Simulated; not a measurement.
# Energies of collinear orders in CrOCl

CrOCl, orthorhombic, space group Pmmn (No. 59); a = 3.190 Å, b = 3.867 Å and c = 7.952 Å. Several collinear patterns were run to self-consistency, and a Heisenberg model was made from the exchange couplings of one of them. Level: PBEsol+U, with U = 2.1 eV on Cr d.

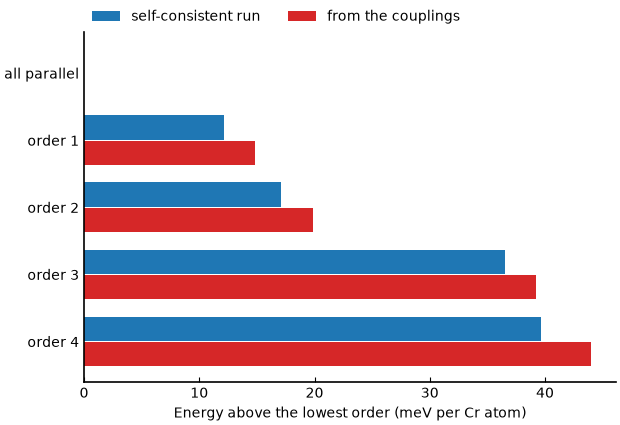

The table tells how many Cr neighbours at a given distance are antiparallel, for the strongest couplings that tell these orders apart (J in meV). Turning one neighbour from parallel to antiparallel adds 2J to the energy per atom.

| order | of 4 at 3.02 Å (J = 2.47) | of 2 at 3.19 Å (J = 1.20) | of 2 at 3.87 Å (J = 7.30) | self-consistent (meV) | from couplings (meV) |
| --- | --- | --- | --- | --- | --- |
| all parallel | 0 | 0 | 0 | 0.00 | 0.00 |
| order 1 | 2 | 2 | 0 | 12.1 | 14.9 |
| order 2 | 4 | 0 | 0 | 17.1 | 19.8 |
| order 3 | 2 | 0 | 2 | 36.6 | 39.3 |
| order 4 | 2 | 2 | 2 | 39.7 | 43.9 |

Of the five collinear orders, the one with all moments parallel is lowest. Order 4 costs the most, 39.7 meV. Other patterns weren't tried. The couplings, taken from small rotations in the lowest state, give these energies only roughly: they are off by up to 4.30 meV. Real samples order antiferromagnetically below about 13.7 K (PMC9009105), possibly in a pattern that wasn't tried here. The cell is a computed one from the Materials Project, not a measured one.

Measured cost of the runs behind these results (PBEsol+U, spin-polarised, CrClO, cutoff 420 eV), all on 4 threads of Intel Xeon Platinum 8488C (Sapphire Rapids), shared host:

| run | atoms | k-mesh | runs | wall time |
| --- | --- | --- | --- | --- |
| SCF | 6 | 10×8×4 | 2 | 10 to 15 s each |
| SCF | 12 | 6×8×4 | 1 | 45 s |
| SCF | 12 | 10×4×4 | 1 | 13 s |
| SCF | 12 | 5×8×4 | 1 | 33 s |
| SCF, exchange couplings and bands, from a saved state | 6 | 10×8×4 | 1 | 16 min |

Each time is that of one step. Some steps read the files of earlier runs, which need not all be listed here.
